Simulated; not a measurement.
# Charge state 0 of H_i (bond centre, by F) in LiF (Fm-3m)

Aim: the structure, spin and electronic states of H_i (bond centre, by F) in LiF (Fm-3m) with charge 0. The model is a cell of 54 host atoms with 1 H put in.

Program: an electronic-structure code. Level of theory: plane-wave PAW DFT, PBEsol; relaxation and single points of a defect supercell. Results are calculated unless marked as measured.

### Step 1. The starting structure

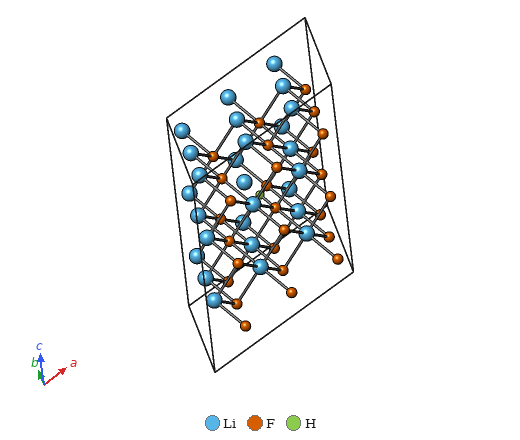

The cell as given, slightly off an axis (lithium blue, fluorine orange, hydrogen green).

The cell holds 55 atoms: 27 Li, 27 F and 1 H. Its edges and angles: a = 8.499 Å, b = 8.499 Å, c = 8.499 Å, α = 60.0°, β = 60.0°, γ = 60.0°. It derives from LiF (space group Fm-3m). Nearest the centre at fractional (0.417, 0.583, 0.583): H55 at 0.00 Å, F28 at 1.00 Å, Li35 at 1.00 Å, Li29 at 2.24 Å, Li33 at 2.24 Å, Li47 at 2.24 Å, Li51 at 2.24 Å, F16 at 2.24 Å.

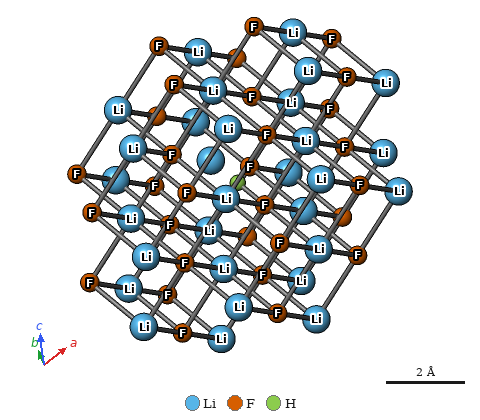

The atoms within 5 Å of the centre.

The host's dielectric constants go in as inputs: 2.09 for the electrons alone, 9.46 with the ions, from a response run on this crystal (DFPT, PBEsol) at that run's own cell.

The cell's shortest repeat is 8.5 Å.

The run is spin-polarised, with the moment locked to 1 μB.

### Step 2. Geometry, PBEsol

Each atom starts 0.05 Å or so off its site in a random direction: a symmetric start keeps its symmetry, and would miss off-centre moves and Jahn–Teller distortions. Forces are taken at one point at (¼, ¼, ¼). The electron count is odd, so at least one spin is unpaired; this run locks the moment at 1 μB.

Input file q0_M1.relax/input.yaml:

```yaml
crystal:
  lattice:
    - [0.0, 6.00988155, 6.00988155]
    - [6.00988155, 0.0, 6.00988155]
    - [6.00988155, 6.00988155, 0.0]
  atoms:
    - { symbol: Li, position: [0.0, 0.0, 0.0] }
    - { symbol: F, position: [0.16666667, 0.16666667, 0.16666667] }
    - { symbol: Li, position: [0.0, 0.0, 0.33333333] }
    - { symbol: F, position: [0.16666667, 0.16666667, 0.5] }
    - { symbol: Li, position: [0.0, 0.0, 0.66666667] }
    - { symbol: F, position: [0.16666667, 0.16666667, 0.83333333] }
    - { symbol: Li, position: [0.0, 0.33333333, 0.0] }
    - { symbol: F, position: [0.16666667, 0.5, 0.16666667] }
    - { symbol: Li, position: [0.0, 0.33333333, 0.33333333] }
    - { symbol: F, position: [0.16666667, 0.5, 0.5] }
    - { symbol: Li, position: [0.0, 0.33333333, 0.66666667] }
    - { symbol: F, position: [0.16666667, 0.5, 0.83333333] }
    - { symbol: Li, position: [0.0, 0.66666667, 0.0] }
    - { symbol: F, position: [0.16666667, 0.83333333, 0.16666667] }
    - { symbol: Li, position: [0.0, 0.66666667, 0.33333333] }
    - { symbol: F, position: [0.16666667, 0.83333333, 0.5] }
    - { symbol: Li, position: [0.0, 0.66666667, 0.66666667] }
    - { symbol: F, position: [0.16666667, 0.83333333, 0.83333333] }
    - { symbol: Li, position: [0.33333333, 0.0, 0.0] }
    - { symbol: F, position: [0.5, 0.16666667, 0.16666667] }
    - { symbol: Li, position: [0.33333333, 0.0, 0.33333333] }
    - { symbol: F, position: [0.5, 0.16666667, 0.5] }
    - { symbol: Li, position: [0.33333333, 0.0, 0.66666667] }
    - { symbol: F, position: [0.5, 0.16666667, 0.83333333] }
    - { symbol: Li, position: [0.33333333, 0.33333333, 0.0] }
    - { symbol: F, position: [0.5, 0.5, 0.16666667] }
    - { symbol: Li, position: [0.33333333, 0.33333333, 0.33333333] }
    - { symbol: F, position: [0.5, 0.5, 0.5] }
    - { symbol: Li, position: [0.33333333, 0.33333333, 0.66666667] }
    - { symbol: F, position: [0.5, 0.5, 0.83333333] }
    - { symbol: Li, position: [0.33333333, 0.66666667, 0.0] }
    - { symbol: F, position: [0.5, 0.83333333, 0.16666667] }
    - { symbol: Li, position: [0.33333333, 0.66666667, 0.33333333] }
    - { symbol: F, position: [0.5, 0.83333333, 0.5] }
    - { symbol: Li, position: [0.33333333, 0.66666667, 0.66666667] }
    - { symbol: F, position: [0.5, 0.83333333, 0.83333333] }
    - { symbol: Li, position: [0.66666667, 0.0, 0.0] }
    - { symbol: F, position: [0.83333333, 0.16666667, 0.16666667] }
    - { symbol: Li, position: [0.66666667, 0.0, 0.33333333] }
    - { symbol: F, position: [0.83333333, 0.16666667, 0.5] }
    - { symbol: Li, position: [0.66666667, 0.0, 0.66666667] }
    - { symbol: F, position: [0.83333333, 0.16666667, 0.83333333] }
    - { symbol: Li, position: [0.66666667, 0.33333333, 0.0] }
    - { symbol: F, position: [0.83333333, 0.5, 0.16666667] }
    - { symbol: Li, position: [0.66666667, 0.33333333, 0.33333333] }
    - { symbol: F, position: [0.83333333, 0.5, 0.5] }
    - { symbol: Li, position: [0.66666667, 0.33333333, 0.66666667] }
    - { symbol: F, position: [0.83333333, 0.5, 0.83333333] }
    - { symbol: Li, position: [0.66666667, 0.66666667, 0.0] }
    - { symbol: F, position: [0.83333333, 0.83333333, 0.16666667] }
    - { symbol: Li, position: [0.66666667, 0.66666667, 0.33333333] }
    - { symbol: F, position: [0.83333333, 0.83333333, 0.5] }
    - { symbol: Li, position: [0.66666667, 0.66666667, 0.66666667] }
    - { symbol: F, position: [0.83333333, 0.83333333, 0.83333333] }
    - { symbol: H, position: [0.416667, 0.583333, 0.583333] }
  host:
    repeats: [3, 3, 3]
    atoms:
      - { symbol: Li, position: [0.0, 0.0, 0.0] }
      - { symbol: F, position: [0.5, 0.5, 0.5] }
basis:
  ecutwfc: 420
  xc_grid: 2
hamiltonian:
  xc: pbesol
  pseudopotentials: { kind: paw, paw: { folder: soft_1 }, xc_functional: pbe }
kpoints:
  mp_grid: { grid: [1, 1, 1], shift: [0.25, 0.25, 0.25] }
magnetization:
  spin_polarized: true
  initial_magnetization: 1
  spin_locking: { lock_magnetization: hard }
scf:
  occupations: { method: fixed }
  max_iter: 80
output:
  forces: true
  charged_corrections:
    epsilon: 2.09
    static_epsilon: 9.46
    defect_position: [0.416667, 0.583333, 0.583333]
relax:
  f_tol: 0.02
  max_steps: 80
  random_displacement: { amplitude: 0.05, seed: 4066 }
checkpoint:
  write: "../q0_M1.relax.run"
  compress: false
  write_wavefunctions: true
  write_every: 100000
```

Run with:

```
> dft run input.yaml --threads 4 --pin off --max-ram 7536MiB --backend cpu --events-out ev --progress --plain --runs-dir out
```

Numbers of over 12 decimals in the logs are rounded to 6 here.

Log:

```text
[... repeated set-up lines and file paths are left out, and long positions are rounded to six places ...]
Engine: dft, aarch64-unknown-linux-gnu
Pseudopotentials: kind: paw
Pseudopotential: Li, paw, valence charge 3, recommended cutoff 420 eV (normal), soft_1/Li.paw
Pseudopotential: F, paw, valence charge 7, recommended cutoff 420 eV (normal), soft_1/F.paw
Pseudopotential: H, paw, valence charge 1, recommended cutoff 420 eV (normal), soft_1/H.paw
Functional definition: PBEsol
  exchange = pbesol_x
  correlation = pbesol_c
Crystal: 55 atoms, lattice volume = 434.138 Å³
Basis set: ecut = 420 eV, 8441 PW (Γ), exchange–correlation on 120×120×120 points (8 copies of the dense FFT grid, shifted against one another)
Bands: 191, of which v1, the nominal top of the filled ones, is band 136 counted from 1 (135 counted from 0)
Symmetry: 1 space group operations
k-points: 1
Non-local potential: Li, projectors of the file, l = 0: 3, l = 1: 2, l = 2: 1
Non-local potential: F, projectors of the file, l = 0: 2, l = 1: 2, l = 2: 1
Non-local potential: H, projectors of the file, l = 0: 2, l = 1: 1
PAW form: soft (Blöchl's): semilocal exchange-correlation on the pseudo side does not see the compensation charge
PAW frozen core: F, regenerated for the run's functional, and the local potential with it (the file was generated under x = pbe(κ = 0.804, μ = 0.219515), c = pbe(β = 0.066725))
PAW one-centre angular grid: Li, 110 points (default); XC on 64 Gauss nodes
PAW one-centre angular grid: F, 110 points (default); XC on 64 Gauss nodes
PAW one-centre angular grid: H, 110 points (default); XC on 64 Gauss nodes
Initial density: superposition of atomic densities (chi_scale 0.1, normalization cell, long waves kept (reshape's long-wave potential 0.07 eV rms))
Starting moments: Σ|m| = 1 μB on 55 of 55 sites
Initial wavefunctions: pseudopotential atomic-orbital guess
Functional: x = pbesol(κ = 0.804, μ = 0.123457), c = pbesol(β = 0.046)
SCF iter   1: F=—  HF=-27181.463730 eV  |F-HF|=—  |Δ(HF+E_count)|=         —  Δρ=3.55e-2 (↑3.46e-2 ↓3.55e-2)  dr2=1.13e1  dr2_m=5.03e-1  M=1.000 μB ∫|m|=1.024 μB  β_m=0.30  ethr=3.10e-3  ⟨swp⟩=4.0  Hψ=1164  notcnv=0  defer=94
preconditioner: auto → Resta (q_TF=auto, 2.522 Å⁻¹)  ε∞=3.2  [insulator: Δε(μ)=1.980 eV  Ē_g=15.186 eV  n_scr=112 (ndim 8)  ℏωp=22.8 eV  f_vac=0.000  ε∞_Penn≈3.2]
spin=Collinear: Resta preconditioning applied to the charge; magnetization (m = ρ↑ − ρ↓) channel mixes plain (no charge-response kernel on spin).
SCF iter   2: F=—  HF=-27181.743711 eV  |F-HF|=—  |Δ(HF+E_count)|=   2.80e-1  Δρ=2.36e-2 (↑2.35e-2 ↓2.36e-2)  dr2=4.92e0  dr2_m=2.48e-1  M=1.000 μB ∫|m|=1.021 μB  β_m=0.56  ethr=3.10e-3  ⟨swp⟩=2.0  Hψ=405  notcnv=0  defer=105
SCF iter   3: F=—  HF=-27183.222936 eV  |F-HF|=—  |Δ(HF+E_count)|=    1.48e0  Δρ=6.54e-3 (↑6.31e-3 ↓6.54e-3)  dr2=4.66e-1  dr2_m=6.68e-3  M=1.000 μB ∫|m|=1.023 μB  β_m=0.61  ethr=1.81e-3  ⟨swp⟩=3.0  Hψ=469  notcnv=0  defer=101
SCF iter   4: F=—  HF=-27183.283292 eV  |F-HF|=—  |Δ(HF+E_count)|=   6.04e-2  Δρ=1.36e-3 (↑1.28e-3 ↓1.36e-3)  dr2=1.54e-2  dr2_m=1.08e-3  M=1.000 μB ∫|m|=1.027 μB  β_m=0.80  ethr=1.72e-4  ⟨swp⟩=2.0  Hψ=565  notcnv=0  defer=107
SCF iter   5: F=—  HF=-27183.301766 eV  |F-HF|=—  |Δ(HF+E_count)|=   1.85e-2  Δρ=6.22e-4 (↑6.22e-4 ↓5.78e-4)  dr2=3.39e-3  dr2_m=1.50e-5  M=1.000 μB ∫|m|=1.027 μB  β_m=0.70  ethr=5.68e-6  ⟨swp⟩=2.5  Hψ=566  notcnv=0  defer=107
SCF iter   6: F=—  HF=-27183.302016 eV  |F-HF|=—  |Δ(HF+E_count)|=   2.51e-4  Δρ=1.24e-4 (↑1.24e-4 ↓1.11e-4)  dr2=1.23e-4  dr2_m=4.11e-6  M=1.000 μB ∫|m|=1.027 μB  β_m=0.79  ethr=1.25e-6  ⟨swp⟩=2.5  Hψ=511  notcnv=0  defer=107
SCF iter   7: F=—  HF=-27183.302143 eV  |F-HF|=—  |Δ(HF+E_count)|=   1.27e-4  Δρ=2.17e-5 (↑2.17e-5 ↓2.12e-5)  dr2=5.20e-6  dr2_m=7.28e-8  M=1.000 μB ∫|m|=1.027 μB  β_m=0.81  ethr=4.55e-8  ⟨swp⟩=2.0  Hψ=514  notcnv=0  defer=107
SCF iter   8: F=-27183.302150 eV  HF=-27183.302150 eV  |F-HF|=2.06e-7  |Δ(HF+E_count)|=   7.11e-6  Δρ=9.19e-6 (↑9.19e-6 ↓8.77e-6)  dr2=8.07e-7  dr2_m=1.51e-8  M=1.000 μB ∫|m|=1.027 μB  ethr=1.92e-9  ⟨swp⟩=3.0  Hψ=794  notcnv=0
SCF 1 converged in 8 iterations: F = -27183.302150 eV  dr2 = 8.07e-7
  greatest PAW one-centre occupation: 1.000 electrons in one spin orbital (limit 2), on the Li atom at site 34 (counted from 0), in its partial waves of l = 0
relax step   1: F+E_penalty+E_count = -27183.30215006 eV  Δ(F+E_penalty+E_count) = +0.000e0 eV  max|allowed force component| = 1.556e1 eV/Å  Δτ_max = 0.0000 Å  (8 SCF iters, dr2 threshold 1.00e-5 eV, accepted)
[... the SCF cycles and remarks between the steps are left out from here to the last step ...]
relax step   2: F+E_penalty+E_count = -27186.22512927 eV  Δ(F+E_penalty+E_count) = -2.923e0 eV  max|allowed force component| = 8.187e0 eV/Å  Δτ_max = 0.1463 Å  (5 SCF iters, dr2 threshold 1.00e-4 eV, accepted)
relax step   3: F+E_penalty+E_count = -27187.97001152 eV  Δ(F+E_penalty+E_count) = -1.745e0 eV  max|allowed force component| = 2.666e0 eV/Å  Δτ_max = 0.1985 Å  (6 SCF iters, dr2 threshold 1.00e-4 eV, accepted)
relax step   4: F+E_penalty+E_count = -27188.44936924 eV  Δ(F+E_penalty+E_count) = -4.794e-1 eV  max|allowed force component| = 1.615e-1 eV/Å  Δτ_max = 0.2000 Å  (6 SCF iters, dr2 threshold 1.00e-4 eV, accepted)
relax step   5: F+E_penalty+E_count = -27188.52557545 eV  Δ(F+E_penalty+E_count) = -7.621e-2 eV  max|allowed force component| = 2.572e-1 eV/Å  Δτ_max = 0.2000 Å  (8 SCF iters, dr2 threshold 1.63e-6 eV, accepted)
relax step   6: F+E_penalty+E_count = -27188.61552797 eV  Δ(F+E_penalty+E_count) = -8.995e-2 eV  max|allowed force component| = 2.964e-1 eV/Å  Δτ_max = 0.1964 Å  (7 SCF iters, dr2 threshold 4.13e-6 eV, accepted)
relax step   7: F+E_penalty+E_count = -27188.70728127 eV  Δ(F+E_penalty+E_count) = -9.175e-2 eV  max|allowed force component| = 2.385e-1 eV/Å  Δτ_max = 0.1954 Å  (6 SCF iters, dr2 threshold 8.79e-5 eV, accepted)
relax step   8: F+E_penalty+E_count = -27188.77959192 eV  Δ(F+E_penalty+E_count) = -7.231e-2 eV  max|allowed force component| = 1.823e-1 eV/Å  Δτ_max = 0.2000 Å  (6 SCF iters, dr2 threshold 3.69e-5 eV, accepted)
relax step   9: F+E_penalty+E_count = -27188.83197807 eV  Δ(F+E_penalty+E_count) = -5.239e-2 eV  max|allowed force component| = 9.233e-2 eV/Å  Δτ_max = 0.2000 Å  (6 SCF iters, dr2 threshold 1.94e-5 eV, accepted)
relax step  10: F+E_penalty+E_count = -27188.84709203 eV  Δ(F+E_penalty+E_count) = -1.511e-2 eV  max|allowed force component| = 1.243e-2 eV/Å  Δτ_max = 0.1285 Å  (7 SCF iters, dr2 threshold 2.19e-6 eV, accepted)
relax step  11: F+E_penalty+E_count = -27188.84709213 eV  Δ(F+E_penalty+E_count) = -9.715e-8 eV  max|allowed force component| = 1.231e-2 eV/Å  Δτ_max = 0.0000 Å  (4 SCF iters, accepted)
relax step  12: F+E_penalty+E_count = -27188.72958265 eV  Δ(F+E_penalty+E_count) = +1.175e-1 eV  max|allowed force component| = 4.803e-1 eV/Å  Δτ_max = 0.1945 Å  (8 SCF iters, rejected (line search))
SCF iter   1: F=—  HF=-27188.757381 eV  |F-HF|=—  |Δ(HF+E_count)|=         —  Δρ=4.82e-3 (↑4.82e-3 ↓3.76e-3)  dr2=4.87e-2  dr2_m=5.04e-2  M=1.000 μB ∫|m|=1.044 μB  β_m=0.30  ethr=1.73e-4  ⟨swp⟩=5.0  Hψ=696  notcnv=0  defer=107
SCF iter   2: F=—  HF=-27188.800004 eV  |F-HF|=—  |Δ(HF+E_count)|=   4.26e-2  Δρ=3.58e-3 (↑3.58e-3 ↓2.45e-3)  dr2=2.16e-2  dr2_m=2.61e-2  M=1.000 μB ∫|m|=1.043 μB  β_m=0.62  ethr=1.80e-5  ⟨swp⟩=2.5  Hψ=566  notcnv=0  defer=107
SCF iter   3: F=—  HF=-27188.846604 eV  |F-HF|=—  |Δ(HF+E_count)|=   4.66e-2  Δρ=6.71e-4 (↑6.71e-4 ↓6.57e-4)  dr2=3.48e-3  dr2_m=4.96e-4  M=1.000 μB ∫|m|=1.042 μB  β_m=0.58  ethr=7.97e-6  ⟨swp⟩=3.0  Hψ=512  notcnv=0  defer=107
SCF iter   4: F=—  HF=-27188.846661 eV  |F-HF|=—  |Δ(HF+E_count)|=   5.65e-5  Δρ=1.28e-4 (↑1.00e-4 ↓1.28e-4)  dr2=8.84e-5  dr2_m=1.58e-5  M=1.000 μB ∫|m|=1.042 μB  β_m=0.73  ethr=1.28e-6  ⟨swp⟩=2.0  Hψ=489  notcnv=0  defer=107
SCF iter   5: F=—  HF=-27188.847277 eV  |F-HF|=—  |Δ(HF+E_count)|=   6.16e-4  Δρ=3.07e-5 (↑2.66e-5 ↓3.07e-5)  dr2=9.27e-6  dr2_m=5.64e-7  M=1.000 μB ∫|m|=1.042 μB  β_m=0.78  ethr=3.26e-8  ⟨swp⟩=2.0  Hψ=516  notcnv=0  defer=94
SCF iter   6: F=—  HF=-27188.847279 eV  |F-HF|=—  |Δ(HF+E_count)|=   2.43e-6  Δρ=1.48e-5 (↑1.48e-5 ↓1.47e-5)  dr2=2.10e-6  dr2_m=4.43e-8  M=1.000 μB ∫|m|=1.042 μB  β_m=0.69  ethr=3.42e-9  ⟨swp⟩=2.5  Hψ=530  notcnv=0  defer=94
SCF iter   7: F=—  HF=-27188.847279 eV  |F-HF|=—  |Δ(HF+E_count)|=   3.07e-7  Δρ=5.44e-6 (↑4.30e-6 ↓5.44e-6)  dr2=2.07e-7  dr2_m=2.66e-8  M=1.000 μB ∫|m|=1.042 μB  β_m=0.82  ethr=7.73e-10  ⟨swp⟩=2.5  Hψ=490  notcnv=0  defer=94
SCF iter   8: F=-27188.847279 eV  HF=-27188.847279 eV  |F-HF|=1.75e-9  |Δ(HF+E_count)|=   1.03e-7  Δρ=1.10e-6 (↑1.07e-6 ↓1.10e-6)  dr2=1.14e-8  dr2_m=8.53e-10  M=1.000 μB ∫|m|=1.042 μB  ethr=3.69e-11  ⟨swp⟩=3.0  Hψ=930  notcnv=0
SCF 13 converged in 8 iterations: F = -27188.847279 eV  dr2 = 1.14e-8
relax step  13: F+E_penalty+E_count = -27188.84727913 eV  Δ(F+E_penalty+E_count) = -1.870e-4 eV  max|allowed force component| = 1.476e-2 eV/Å  Δτ_max = 0.0271 Å  (8 SCF iters, accepted)
NSCF: frozen V_eff on 1 k-points
the band table was solved once a step of the walk had ended and its energy, with any forces and stress, was formed, with the checks that follow a solve (1798 applications of the Hamiltonian). They found nothing against the state; [...]
SCF converged after 8 iterations
Stability checked in part: among states of this total moment the steps that led to this state did not find it unstable. No probe was made; neither looks for a lower state of another moment (fixed_total_moment; see scf.lower_state_search)
Magnetization: 1.0000 μB (136.0000 up, 135.0000 down)
Absolute magnetization: 1.0420 μB (∫|ρ↑−ρ↓|, with the PAW one-centre terms)
Spin contamination: 0.0016 ħ² per cell (⟨S²⟩ above its minimum at these occupations)
Per-site moments (μB) at R_I (Å): [(2.3707706627983585e-6, 0.825122), (4.764166226106839e-8, 0.822768), (-2.895130111627049e-7, 0.824990), [... 52 left out ...]
Free energy (F): -27188.847279 eV
Harris-Foulkes:  -27188.847279 eV  (|F-HF|=1.75e-9)
Internal energy: -27188.847279 eV  (E = F + TS)
E sigma→0 (E₀):  -27188.847279 eV
Fermi energy:    4.771657 (↑ 4.771657, ↓ 1.070227) eV
--- Per-component energies (eV) ---
  E_band       = -3128.989279
  E_kinetic    = 5842.121902
  E_local      = -17484.634621  (includes V_loc(G=0)·N_el)
  E_nonlocal   = 1842.050967
  E_hartree    = 6046.817912
  E_xc         = -2327.833673
  E_vxc        = -3007.480265  (∫ρ·V_xc dr)
  E_paw        = -5965.724197  (= ΣΔE_a)
  E_vpaw       = -2414.711950  (= ΣTr[D̂ρ^β])
  E_aug_tail   = 0.025562  (compensation charges beyond the density's cutoff)
  E_ewald      = -15142.817083
  E_core_change = 1.145952  (= ΣΔE_core)
  E_smearing   = -0.000000  (= −TS)
  E_closure    = -0.000000  (closes the sum)
  Σ components = -27188.847279   (vs F -27188.847279, Δ=0.00e0)
--- Forces (eV/Å), atoms counted from 1 ---
  atom   1  Li     0.00169937    -0.00044842    -0.00028713
  atom   2  F     -0.00136406     0.00124125     0.00204618
  [... 9 atoms left out ...]
  atom  12  F     -0.00012679    -0.00151702     0.00045741
  [... 3 atoms left out ...]
  atom  16  F     -0.00055245     0.00062084    -0.00119976
  [... 11 atoms left out ...]
  atom  28  F      0.00245600    -0.00408579    -0.00347157
  atom  29  Li     0.00190822     0.00051468     0.00520017
  [... 3 atoms left out ...]
  atom  33  Li     0.00265888     0.00456854    -0.00007194
  atom  34  F      0.01165854    -0.01476294     0.01115238
  atom  35  Li    -0.00614190     0.00248334     0.00186050
  [... 11 atoms left out ...]
  atom  47  Li    -0.00087025    -0.00617753     0.00210179
  [... 3 atoms left out ...]
  atom  51  Li    -0.00123509     0.00257409    -0.00540277
  [... 3 atoms left out ...]
  atom  55  H     -0.00521833    -0.00679523    -0.00992847
  max |Σ_I F_I| component: 3.22e-5 eV/Å
--- Band table (eV) ---
  k-point 0 ↑: bands = ["-39.2523", "-39.2390", "-39.2383", "-39.2379", [... 183 left out ...] "18.6601", "18.8811", "18.8854", "19.1451"]
  k-point 0 ↓: bands = ["-39.2401", "-39.2272", "-39.2266", "-39.2261", [... 183 left out ...] "18.7566", "19.0416", "19.0456", "19.2304"]
--- Relaxed structure (13 steps of the walk, 12 accepted, 0 SCFs on fresh bases) ---
  F+E_penalty+E_count = -27188.84727913 eV   max|allowed force component| = 1.476e-2 eV/Å
  atoms:
    - { symbol: Li, position: [-0.002183, -0.000429, 7.316719056501414e-5] }
    - { symbol: F, position: [0.164308, 0.166141, 0.166690] }
    [... 9 atoms left out ...]
    - { symbol: F, position: [0.163718, 0.499915, 0.833786] }
    [... 3 atoms left out ...]
    - { symbol: F, position: [0.163737, 0.833256, 0.500447] }
    [... 11 atoms left out ...]
    - { symbol: F, position: [0.489744, 0.491559, 0.492114] }
    - { symbol: Li, position: [0.330203, 0.331960, 0.665663] }
    [... 3 atoms left out ...]
    - { symbol: Li, position: [0.330246, 0.665123, 0.332487] }
    - { symbol: F, position: [0.490191, 0.856397, 0.492396] }
    - { symbol: Li, position: [0.316484, 0.671101, 0.671646] }
    [... 11 atoms left out ...]
    - { symbol: Li, position: [0.669396, 0.318147, 0.671837] }
    [... 3 atoms left out ...]
    - { symbol: Li, position: [0.669443, 0.671339, 0.318597] }
    [... 3 atoms left out ...]
    - { symbol: H, position: [0.581558, 0.582944, 0.583274] }
```

It took 91 s on 4 threads of Arm Neoverse V1, shared host; peak memory 1.2 GiB.

(Part 1 of 2 ends here.)

[Logs are printed without paths, hosts, clocks, repeated set-up lines and the standing remarks that a program may print on its own settings, such as how far it seeks lower states.]

[Hosts, paths, dates, database ids (printed as entryN), source tags and the programs' standing remarks are cut or masked in the printed files.]

[A defect's name tells the site on which it was built; relaxed atoms can leave that site.]

[For some hosts the program warned that the k-mesh of the response run may be too coarse for force constants and the static dielectric constant; such warnings are not shown here.]
